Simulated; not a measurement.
# BN (F-43m): modes against uniaxial strain along [110]

Aim: how do the optical modes of BN (F-43m) shift and split under this strain?

Calculated with an electronic-structure code; DFT PBE, scalar-relativistic, plane waves, PAW; PAW set soft_1.

**1. The starting structure**

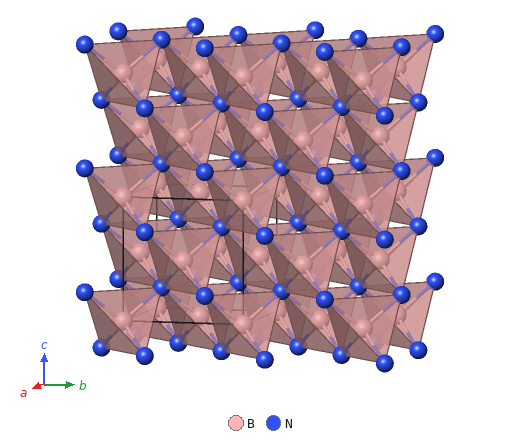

The cell as given, slightly off an axis (boron pink, nitrogen blue). 1×2×2 cells are drawn. This picture shows the conventional cell, with its axes. Some periodic images of atoms are drawn too.

**2. Bringing the structure to rest**

The cell and atoms are relaxed, since residual forces and stress would shift the frequencies.

Contents of input.yaml:

```yaml
crystal:
  lattice:
    - [0.0, 1.813001, 1.813001]
    - [1.813001, 0.0, 1.813001]
    - [1.813001, 1.813001, 0.0]
  atoms:
    - { symbol: B, position: [0.0, 0.0, 0.0] }
    - { symbol: "N", position: [0.25, 0.25, 0.25] }
kpoints:
  mp_grid: { grid: [12, 12, 12] }
hamiltonian:
  xc: pbe
  pseudopotentials: { kind: paw, paw: { folder: soft_1 } }
scf:
  occupations: { method: gaussian, width: 0.02 }
output:
  forces: true
  stress: true
  eigenvalues: true
relax:
  adjacent_minimum: "off"
  f_tol: 0.005
  max_steps: 80
  cell: { stress_tol: 0.05 }
```

Started as:

```bash
$ dft run input.yaml --threads 4 --pin off --max-ram 10240MiB --backend cpu --events-out ev --progress --plain --runs-dir out
```

Numbers of over 12 decimals in the logs are rounded to 6 here.

The program printed:

```text
Engine: dft, x86_64-unknown-linux-gnu
Pseudopotentials: kind: paw
Pseudopotential: B, paw, valence charge 3, recommended cutoff 420 eV (normal), soft_1/B.paw
Pseudopotential: N, paw, valence charge 5, recommended cutoff 420 eV (normal), soft_1/N.paw
Functional definition: PBE
  parameter kappa = 0.804
  parameter beta = 0.066725
  exchange = pbe_x(kappa = kappa, mu = beta*pi^2/3)
  correlation = pbe_c(beta = beta)
Crystal: 2 atoms, lattice volume = 11.919 Å³
Basis set: ecut = 420 eV, 259 PW (Γ), exchange–correlation on 36×36×36 points (8 copies of the dense FFT grid, shifted against one another)
Bands: 8, of which v1, the nominal top of the filled ones, is band 4 counted from 1 (3 counted from 0)
Symmetry: 24 space group operations
Space group: F-43m (ITA 216), of the structure as read, at distance tolerance 2.3e-5 Å
k-points: 72 of 1728 (time reversal used)
Non-local potential: B, projectors of the file, l = 0: 2, l = 1: 2, l = 2: 1
Non-local potential: N, projectors of the file, l = 0: 2, l = 1: 2, l = 2: 1
PAW form: soft (Blöchl's): semilocal exchange-correlation on the pseudo side does not see the compensation charge
PAW one-centre angular grid: B, 110 points (default); XC on 64 Gauss nodes
PAW one-centre angular grid: N, 110 points (default); XC on 64 Gauss nodes
Initial density: superposition of atomic densities (chi_scale 0.1, normalization cell, long waves kept (reshape's long-wave potential 0.00 eV rms))
Initial wavefunctions: pseudopotential atomic-orbital guess
Functional: x = pbe(κ = 0.804, μ = 0.219515), c = pbe(β = 0.066725)
SCF iter   1: F=—  HF=-542.918902 eV  |F-HF|=—  |Δ(HF+E_count)|=         —  Δρ=1.43e-1  dr2=2.00e0  ethr=3.10e-3  ⟨swp⟩=4.6  Hψ=3690  notcnv=0
preconditioner: auto → none  [insulator: Δε(μ)=5.710 eV  Ē_g=20.190 eV  σ=0.020 eV  W_gap=1.00  n_scr=0 (ndim 8)  ℏωp=30.4 eV  f_vac=0.000  D(μ)=0.00/eV (n_scr^D=0)  ε∞_Penn≈3.3]
SCF iter   2: F=—  HF=-542.334845 eV  |F-HF|=—  |Δ(HF+E_count)|=   5.84e-1  Δρ=6.39e-2  dr2=2.66e-1  ethr=3.10e-3  ⟨swp⟩=2.0  Hψ=1710  notcnv=0
SCF iter   3: F=—  HF=-542.283183 eV  |F-HF|=—  |Δ(HF+E_count)|=   5.17e-2  Δρ=2.32e-2  dr2=3.82e-2  ethr=3.10e-3  ⟨swp⟩=3.0  Hψ=1069  notcnv=0
SCF iter   4: F=—  HF=-542.279910 eV  |F-HF|=—  |Δ(HF+E_count)|=   3.27e-3  Δρ=2.95e-3  dr2=3.70e-4  ethr=4.78e-4  ⟨swp⟩=3.0  Hψ=1152  notcnv=0
SCF iter   5: F=—  HF=-542.280051 eV  |F-HF|=—  |Δ(HF+E_count)|=   1.41e-4  Δρ=2.82e-4  dr2=4.61e-6  ethr=4.62e-6  ⟨swp⟩=3.0  Hψ=1075  notcnv=0
SCF iter   6: F=—  HF=-542.280051 eV  |F-HF|=—  |Δ(HF+E_count)|=   3.86e-7  Δρ=1.93e-5  dr2=1.10e-8  ethr=1.25e-9  ⟨swp⟩=4.1  Hψ=3309  notcnv=0
SCF iter   7: F=-542.280051 eV  HF=-542.280051 eV  |F-HF|=2.40e-10  |Δ(HF+E_count)|=   2.25e-8  Δρ=2.08e-6  dr2=4.49e-10  ethr=1.37e-10  ⟨swp⟩=1.2  Hψ=1735  notcnv=0
SCF 1 converged in 7 iterations: F = -542.280051 eV  dr2 = 4.49e-10
  greatest PAW one-centre occupation: 0.788 electrons in one spin orbital (limit 2), on the N atom at site 1 (counted from 0), in its partial waves of l = 0
relax step   1: F+E_penalty+E_count = -542.28005131 eV  Δ(F+E_penalty+E_count) = +0.000e0 eV  max|allowed force component| = 4.348e-16 eV/Å  Δτ_max = 0.0000 Å  P = -0.596 GPa  Ω = 11.919 Å³  (7 SCF iters, dr2 threshold 1.00e-7 eV, accepted)
Crystal: 2 atoms, lattice volume = 11.908 Å³
Initial density: handed on by an earlier stage of this run
Initial wavefunctions: those handed on with the density
iter 1 solved again at ethr=6.53e-8 eV; its pass at ethr=3.10e-3 eV (dr2=5.22e-6 eV) is discarded
SCF iter   1: F=—  HF=-542.280123 eV  |F-HF|=—  |Δ(HF+E_count)|=         —  Δρ=2.21e-4  dr2=5.08e-6  ethr=6.53e-8  ⟨swp⟩=1.0  Hψ=3975  notcnv=0
preconditioner: auto → none  [insulator: Δε(μ)=4.459 eV  Ē_g=19.892 eV  σ=0.020 eV  W_gap=1.00  n_scr=0 (ndim 8)  ℏωp=30.4 eV  f_vac=0.000  D(μ)=0.00/eV (n_scr^D=0)  ε∞_Penn≈3.3]
SCF iter   2: F=—  HF=-542.280122 eV  |F-HF|=—  |Δ(HF+E_count)|=   4.39e-7  Δρ=8.38e-5  dr2=6.50e-7  ethr=6.35e-8  ⟨swp⟩=2.4  Hψ=863  notcnv=0
SCF iter   3: F=-542.280122 eV  HF=-542.280122 eV  |F-HF|=1.82e-8  |Δ(HF+E_count)|=   1.15e-7  Δρ=2.90e-5  dr2=9.09e-8  ethr=2.50e-9  ⟨swp⟩=5.0  Hψ=2866  notcnv=0
SCF 2 converged in 3 iterations: F = -542.280122 eV  dr2 = 9.09e-8
relax step   2: F+E_penalty+E_count = -542.28012208 eV  Δ(F+E_penalty+E_count) = -7.077e-5 eV  max|allowed force component| = 1.872e-16 eV/Å  Δτ_max = 0.0000 Å  P = -0.252 GPa  Ω = 11.908 Å³  energy of the carried Pulay correction = +4.200e-5 eV  (3 SCF iters, dr2 threshold 2.00e-7 eV, accepted)
Crystal: 2 atoms, lattice volume = 11.900 Å³
iter 1 solved again at ethr=4.75e-8 eV; its pass at ethr=3.10e-3 eV (dr2=3.80e-6 eV) is discarded
SCF iter   1: F=—  HF=-542.280159 eV  |F-HF|=—  |Δ(HF+E_count)|=         —  Δρ=1.87e-4  dr2=3.71e-6  ethr=4.75e-8  ⟨swp⟩=1.0  Hψ=3972  notcnv=0
preconditioner: auto → none  [insulator: Δε(μ)=4.459 eV  Ē_g=19.902 eV  σ=0.020 eV  W_gap=1.00  n_scr=0 (ndim 8)  ℏωp=30.4 eV  f_vac=0.000  D(μ)=0.00/eV (n_scr^D=0)  ε∞_Penn≈3.3]
SCF iter   2: F=—  HF=-542.280159 eV  |F-HF|=—  |Δ(HF+E_count)|=   1.46e-8  Δρ=7.41e-5  dr2=4.98e-7  ethr=4.64e-8  ⟨swp⟩=2.2  Hψ=869  notcnv=0
SCF iter   3: F=-542.280159 eV  HF=-542.280159 eV  |F-HF|=1.32e-8  |Δ(HF+E_count)|=   6.66e-8  Δρ=2.56e-5  dr2=7.10e-8  ethr=1.99e-9  ⟨swp⟩=5.0  Hψ=2862  notcnv=0
SCF 3 converged in 3 iterations: F = -542.280159 eV  dr2 = 7.10e-8
relax step   3: F+E_penalty+E_count = -542.28015906 eV  Δ(F+E_penalty+E_count) = -3.698e-5 eV  max|allowed force component| = 1.525e-16 eV/Å  Δτ_max = 0.0000 Å  P = +0.002 GPa  Ω = 11.900 Å³  energy of the carried Pulay correction = +7.282e-5 eV  (3 SCF iters, dr2 threshold 1.59e-7 eV, accepted)
Initial wavefunctions: pseudopotential atomic-orbital guess (no wavefunctions were taken with the density)
iter 1 solved again at ethr=5.97e-9 eV; its pass at ethr=3.10e-3 eV (dr2=4.78e-7 eV) is discarded
SCF iter   1: F=—  HF=-542.280072 eV  |F-HF|=—  |Δ(HF+E_count)|=         —  Δρ=2.91e-5  dr2=7.03e-8  ethr=5.97e-9  ⟨swp⟩=3.0  Hψ=5473  notcnv=0
preconditioner: auto → none  [insulator: Δε(μ)=4.458 eV  Ē_g=19.902 eV  σ=0.020 eV  W_gap=1.00  n_scr=0 (ndim 8)  ℏωp=30.4 eV  f_vac=0.000  D(μ)=0.00/eV (n_scr^D=0)  ε∞_Penn≈3.3]
SCF iter   2: F=—  HF=-542.280073 eV  |F-HF|=—  |Δ(HF+E_count)|=   8.71e-7  Δρ=1.45e-5  dr2=1.25e-8  ethr=8.79e-10  ⟨swp⟩=2.0  Hψ=786  notcnv=0
SCF iter   3: F=—  HF=-542.280073 eV  |F-HF|=—  |Δ(HF+E_count)|=   4.29e-9  Δρ=5.15e-6  dr2=2.63e-9  ethr=1.57e-10  ⟨swp⟩=2.0  Hψ=848  notcnv=0
SCF iter   4: F=—  HF=-542.280073 eV  |F-HF|=—  |Δ(HF+E_count)|=  2.21e-10  Δρ=7.55e-7  dr2=2.06e-11  ethr=3.28e-11  ⟨swp⟩=2.3  Hψ=882  notcnv=0
SCF iter   5: F=-542.280073 eV  HF=-542.280073 eV  |F-HF|=4.55e-13  |Δ(HF+E_count)|=  2.93e-11  Δρ=6.66e-8  dr2=1.91e-13  ethr=1.00e-12  ⟨swp⟩=5.0  Hψ=1947  notcnv=0
SCF 4 converged in 5 iterations: F = -542.280073 eV  dr2 = 1.91e-13
relax step   4: F+E_penalty+E_count = -542.28007326 eV  Δ(F+E_penalty+E_count) = +8.581e-5 eV  max|allowed force component| = 1.434e-16 eV/Å  Δτ_max = 0.0000 Å  P = -0.009 GPa  Ω = 11.900 Å³  stress off target by 8.92e-3 GPa  SCF on the basis re-selected at this cell (its energy is not comparable with the rows above)  (5 SCF iters)
basis re-selected at this cell: Δ(F+E_penalty+E_count) = +8.581e-5 eV, ΔP = -0.011 GPa vs the last step (what re-selecting the basis moved, of the pressure what is left beyond the Pulay correction that the steps carried, after the strain that the cell walked since its last selection, with what the two solves' SCF thresholds leave and, on support functions, any second-order correction that the steps lacked; it is no m [...]
SCF converged after 5 iterations
Free energy (F): -542.280073 eV
Harris-Foulkes:  -542.280073 eV  (|F-HF|=4.55e-13)
Internal energy: -542.280073 eV  (E = F + TS)
E sigma→0 (E₀):  -542.280073 eV
Fermi energy:    13.277999 eV
--- Per-component energies (eV) ---
  E_band       = 25.697233
  E_kinetic    = 183.194976
  E_local      = -159.620885  (includes V_loc(G=0)·N_el)
  E_nonlocal   = 42.146191
  E_hartree    = 49.222986
  E_xc         = -93.114797
  E_vxc        = -115.141477  (∫ρ·V_xc dr)
  E_paw        = -206.623367  (= ΣΔE_a)
  E_vpaw       = -23.328534  (= ΣTr[D̂ρ^β])
  E_aug_tail   = 0.000993  (compensation charges beyond the density's cutoff)
  E_ewald      = -357.486172
  E_smearing   = -0.000000  (= −TS)
  E_closure    = -0.000000  (closes the sum)
  Σ components = -542.280073   (vs F -542.280073, Δ=0.00e0)
--- Forces (eV/Å), atoms counted from 1 ---
  atom   1  B      0.00000000    -0.00000000    -0.00000000
  atom   2  N     -0.00000000    -0.00000000    -0.00000000
  max |Σ_I F_I| component: 3.05e-16 eV/Å
--- Stress (GPa, compression-positive) ---
       -0.008918       0.000000       0.000000
        0.000000      -0.008918       0.000000
       -0.000000       0.000000      -0.008918
  P = ⅓ Tr σ = -0.0089 GPa (-0.089 kbar)
--- Band table (eV; the first three rows and the last of 72) ---
  k-point 0: bands = ["-9.0986", "11.0489", "11.0489", "11.0489", "19.8382", "19.8382", "19.8382", "21.2486"]
  k-point 1: bands = ["-8.9304", "10.1414", "10.8699", "10.8699", "20.0322", "20.1098", "20.1098", "21.8237"]
  k-point 2: bands = ["-8.4323", "8.0532", "10.4339", "10.4339", "20.3228", "20.7414", "20.7414", "23.1684"]
  k-point 71: bands = ["-3.2542", "3.4952", "4.1428", "4.5989", "20.6211", "24.2515", "25.5071", "25.5896"]
--- Relaxed structure (3 steps of the walk, 3 accepted, 1 SCFs on fresh bases) ---
  F+E_penalty+E_count = -542.28007326 eV   max|allowed force component| = 1.434e-16 eV/Å   (the final SCF, on the basis selected at the relaxed cell)
  cell:  # Å, volume = 11.8997 Å³
    - [0, 1.812043, 1.812043]
    - [1.812043, 0, 1.812043]
    - [1.812043, 1.812043, 0]
  atoms:
    - { symbol: B, position: [0, 0, 0] }
    - { symbol: N, position: [0.25, 0.25, 0.25] }
```

The job ended after 4.4 s (4 threads of Intel Xeon at 2.50GHz (Skylake/Cascade Lake), shared host; peak memory 0.31 GiB).

Little changed from the start: no atom moved by 0.005 Å and no cell edge by 0.1 %.

Numbers from this step:

* pressure: -0.008918 GPa
* gap on the k-mesh: 4.458 eV
* volume per atom: 5.950 Å³

In this step the volume went from 5.96 to 5.95 Å³/atom.

**3. Tight relaxation**

Phonons need small forces and stress, so the relaxation is finished with tight tolerances on 12×12×12 k points.

input.yaml, the sections that differ from step 2:

```yaml
crystal:
  lattice:
    - [0.0, 1.8120428284, 1.8120428284]
    - [1.8120428284, 0.0, 1.8120428284]
    - [1.8120428284, 1.8120428284, 0.0]
  atoms:
    - { symbol: B, position: [0.0, 0.0, 0.0] }
    - { symbol: "N", position: [0.25, 0.25, 0.25] }
scf:
  occupations: { method: fixed }
relax:
  adjacent_minimum: "off"
  f_tol: 0.001
  max_steps: 60
  cell: { stress_tol: 0.01 }
# kpoints, hamiltonian, output: as in step 2
```

The program printed:

```text
[...]
Crystal: 2 atoms, lattice volume = 11.900 Å³
Basis set: ecut = 420 eV, 259 PW (Γ), exchange–correlation on 36×36×36 points (8 copies of the dense FFT grid, shifted against one another)
Bands: 8, of which v1, the nominal top of the filled ones, is band 4 counted from 1 (3 counted from 0)
Symmetry: 24 space group operations
[...]
k-points: 72 of 1728 (time reversal used)
[...]
P = ⅓ Tr σ = -0.0089 GPa (-0.089 kbar)
--- Band table (eV; the first three rows and the last of 72) ---
[...]
--- Relaxed structure (1 steps of the walk, 1 accepted, 1 SCFs on fresh bases) ---
[...]
cell:  # Å, volume = 11.8997 Å³
    - [0.0, 1.8120428284, 1.8120428284]
    - [1.8120428284, 0.0, 1.8120428284]
    - [1.8120428284, 1.8120428284, 0.0]
  atoms:
    - { symbol: B, position: [0.0, 0.0, 0.0] }
    - { symbol: N, position: [0.25, 0.25, 0.25] }
[key lines of the parts left out:]
SCF converged after 4 iterations
Free energy (F): -542.280073 eV
Fermi energy:    11.048871 eV
```

Run time: 2.3 s. Hardware: 4 threads; peak memory 0.3 GiB.

Little changed from the start: no atom moved by 0.005 Å and no cell edge by 0.1 %.

Numbers from this step:

| Quantity | Value |
| --- | --- |
| pressure | -0.008915 GPa |

The forces vanish by symmetry and the pressure is -0.009 GPa, within the tolerances set. The cell now holds 5.95 Å³/atom.

**4. Zone-centre response at rest**

The modes at rest are the reference of the series, and the response to a field gives the dielectric tensor and the Born charges.

input.yaml: that of step 3 with these lines changed.

```diff
@@ -16,9 +16,6 @@
 output:
-  forces: true
-  stress: true
   eigenvalues: true
-relax:
-  adjacent_minimum: "off"
-  f_tol: 0.001
-  max_steps: 60
-  cell: { stress_tol: 0.01 }
+phonons:
+  method: dfpt
+  dielectric: true
+  rigid_motions: translations
```

The program printed:

```text
[...]
Crystal: 2 atoms, lattice volume = 11.900 Å³
Basis set: ecut = 420 eV, 259 PW (Γ), exchange–correlation on 36×36×36 points (8 copies of the dense FFT grid, shifted against one another)
Bands: 8, of which v1, the nominal top of the filled ones, is band 4 counted from 1 (3 counted from 0)
Symmetry: 24 space group operations
k-points: 280 of 1728 (irreducible under 4 space group operations, time reversal used)
[...]
SCF iter   1: F=—  HF=-542.921303 eV  |F-HF|=—  |Δ(HF+E_count)|=         —  Δρ=1.44e-1  dr2=2.00e0  ethr=3.10e-3  ⟨swp⟩=3.9  Hψ=12662  notcnv=0  defer=486
[...]
SCF iter   8: F=-542.280073 eV  HF=-542.280073 eV  |F-HF|=6.82e-13  |Δ(HF+E_count)|=  9.67e-11  Δρ=1.08e-7  dr2=7.57e-13  ethr=1.25e-12  ⟨swp⟩=6.5  Hψ=11438  notcnv=0
SCF 1 converged in 8 iterations: F = -542.280073 eV  dr2 = 7.57e-13
[...]
NSCF: frozen V_eff on 1 k-points
DFPT response loops at Γ: preconditioner auto → none (the input reference at scf.mixing.eps_inf says where Resta's filter doesn't serve); β = 0.50; Broyden in place of MSR1
SCF converged after 8 iterations
Free energy (F): -542.280073 eV
[...]
Internal energy: -542.280073 eV  (E = F + TS)
E sigma→0 (E₀):  -542.280073 eV
Fermi energy:    11.048870 eV
[...]
--- Band table (eV; the first three rows and the last of 280) ---
[...]
--- Phonons (Γ-DFPT): 2 representative perturbations + reference, on 280 of 1728 k-points (Σ response iterations 6) ---
  k mesh reduced under 4 symmetry operations, with k and −k counted as one. Each operation leaves every solved perturbation unchanged. A smaller set is not considered because the run solves the response to a homogeneous field
  ASR residual: 4.714e-5 → 0.000e0 eV/Å²; symmetrization residual: 4.594e-7 eV/Å²
  ASR residual per site (eV/Å²): 2.63e-7 4.71e-5
  Γ frequencies (cm⁻¹): 0.00 0.00 0.00 1025.29 1025.29 1025.29
  ε∞ (high-frequency dielectric tensor):
        4.615035     0.000000    -0.000000
       -0.000000     4.615035     0.000000
       -0.000000     0.000000     4.615035
  ε⁰ (static dielectric tensor: ions relaxed, cell fixed):
        6.976344    -0.000000     0.000000
       -0.000000     6.976344    -0.000000
        0.000000    -0.000000     6.976344
  ε⁰ − ε∞ (ionic part):
        2.361309    -0.000000     0.000000
       -0.000000     2.361309    -0.000000
        0.000000    -0.000000     2.361309
  softest optical mode at Γ: 1025.29 cm⁻¹; the repairs (sum rule, projections) moved no ω² at Γ by more than (0.99 cm⁻¹)²
  Born effective charges Z* (e; rows j = field, columns β = displacement):
    site 0:
         1.91378   -0.00000    0.00000
         0.00000    1.91378   -0.00000
         0.00000   -0.00000    1.91378
    site 1:
        -1.91378    0.00000   -0.00000
        -0.00000   -1.91378    0.00000
        -0.00000    0.00000   -1.91378
  Z* charge neutrality: 6.582e-8 e pre-enforcement
  k-mesh period / interband length: 30.8 Å / 1.30 Å = 23.62 at k = (0.0000, 0.0000, 0.0000), direct gap 8.789 eV — 14 or more, which is no proof of convergence
  optical modes at Γ without the LO–TO term, one row a degenerate level:
      ω (cm⁻¹)  modes    IR ((D/Å)²/amu)
       1025.29      3            41.5474
  optical modes at Γ + LO–TO along q̂ = [1.0000, 0.0000, 0.0000]:
      ω (cm⁻¹)  modes    IR ((D/Å)²/amu)
       1025.29      2            27.6983
       1260.59      1            13.8491
  optical modes at Γ + LO–TO along q̂ = [0.0000, 1.0000, 0.0000]:
      ω (cm⁻¹)  modes    IR ((D/Å)²/amu)
       1025.29      2            27.6983
       1260.59      1            13.8491
  optical modes at Γ + LO–TO along q̂ = [0.0000, 0.0000, 1.0000]:
      ω (cm⁻¹)  modes    IR ((D/Å)²/amu)
       1025.29      2            27.6983
       1260.59      1            13.8491
```

Wall time 9.5 s (4 threads); peak memory 0.4 GiB; 29 s of CPU time.

This step gave:

* sum-rule residual before enforcement: 4.71e-5 eV/Å²
* miss of the charge sum rule: 6.58e-8 e
* point group: -43m
* highest optical mode at the zone centre (no LO-TO term): 1025 cm⁻¹
* lowest optical zone-centre mode: 1025 cm⁻¹
* mean high-frequency dielectric constant: 4.615
* largest Born charge (third of the trace): 1.914 e
* mean static dielectric constant: 6.976
* top of the zone-centre spectrum with the field: 1261 cm⁻¹

Without the LO-TO term. Patterns of degenerate modes are one choice out of their space. The modes at Γ (shares of kinetic energy by element, %):

| mode | frequency (cm⁻¹) | symmetry | B % | N % |
| --- | --- | --- | --- | --- |
| 1 | 0.0 | acoustic | 44 | 56 |
| 2 | 0.0 | acoustic | 44 | 56 |
| 3 | 0.0 | acoustic | 44 | 56 |
| 4 | 1025.3 | T2 | 56 | 44 |
| 5 | 1025.3 | T2 | 56 | 44 |
| 6 | 1025.3 | T2 | 56 | 44 |

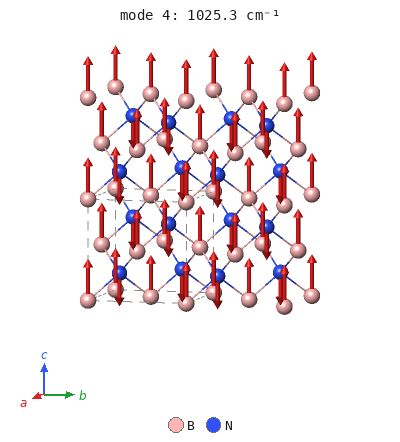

Displacement patterns of mode 4 at Γ; arrows are exaggerated. Bonds to atoms that aren't drawn are left out. 1×2×2 conventional cells are drawn. Some periodic images of atoms are drawn too.

Optical modes at the zone centre, without and with the macroscopic field of the longitudinal modes; each column is sorted by frequency, so a row need not hold one and the same mode. Modes with and without the field, by row:

| rank among optical modes | no field (cm⁻¹) | q along (1, 0, 0) (cm⁻¹) |
| --- | --- | --- |
| 1 | 1025 | 1025 |
| 2 | 1025 | 1025 |
| 3 | 1025 | 1261 |

Born charge (rows field, columns displacement) (e), principal values of the symmetric part by kind of site:

| atom | atoms with these values | low | middle | high | mean |
| --- | --- | --- | --- | --- | --- |
| B1 | 1 | 1.91 | 1.91 | 1.91 | 1.91 |
| N2 | 1 | -1.91 | -1.91 | -1.91 | -1.91 |

In full for B1:

```
1.91 0.00 0.00
0.00 1.91 0.00
0.00 0.00 1.91
```

High-frequency dielectric tensor:

```
4.62 0.00 0.00
0.00 4.62 0.00
0.00 0.00 4.62
```

Static dielectric tensor (ions relaxed, fixed cell):

```
6.98 0.00 0.00
0.00 6.98 0.00
0.00 0.00 6.98
```

Transverse modes. Lines of the infrared spectrum (strongest = 100):

| position (cm⁻¹) | label | relative intensity |
| --- | --- | --- |
| 1025 | T2 | 100 |

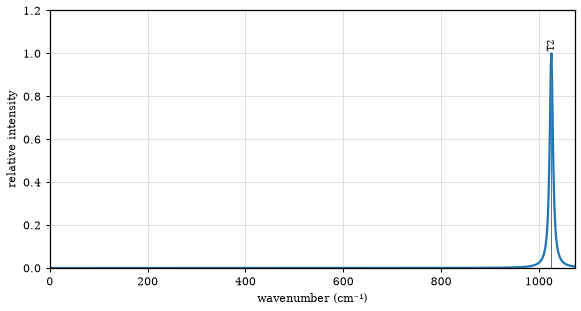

The infrared spectrum, broadened with Lorentzians of width 8 cm⁻¹; bars mark the lines.

Before it was imposed, the acoustic sum rule was missed by 4.7e-5 eV/Å² and the charge sum rule by 6.6e-8 e. Small misses are needed for a sound result but don't prove that mesh and cutoff are converged. The lowest optical mode is real, 1025 cm⁻¹.

(Continued in part 2 of 2.)

[Logs are printed without paths, hosts, clocks, repeated set-up lines and the standing remarks that a program may print on its own settings, such as how far it seeks lower states.]

[Hosts, paths, dates, database ids (printed as entryN), source tags and the programs' standing remarks are cut or masked in the printed files.]
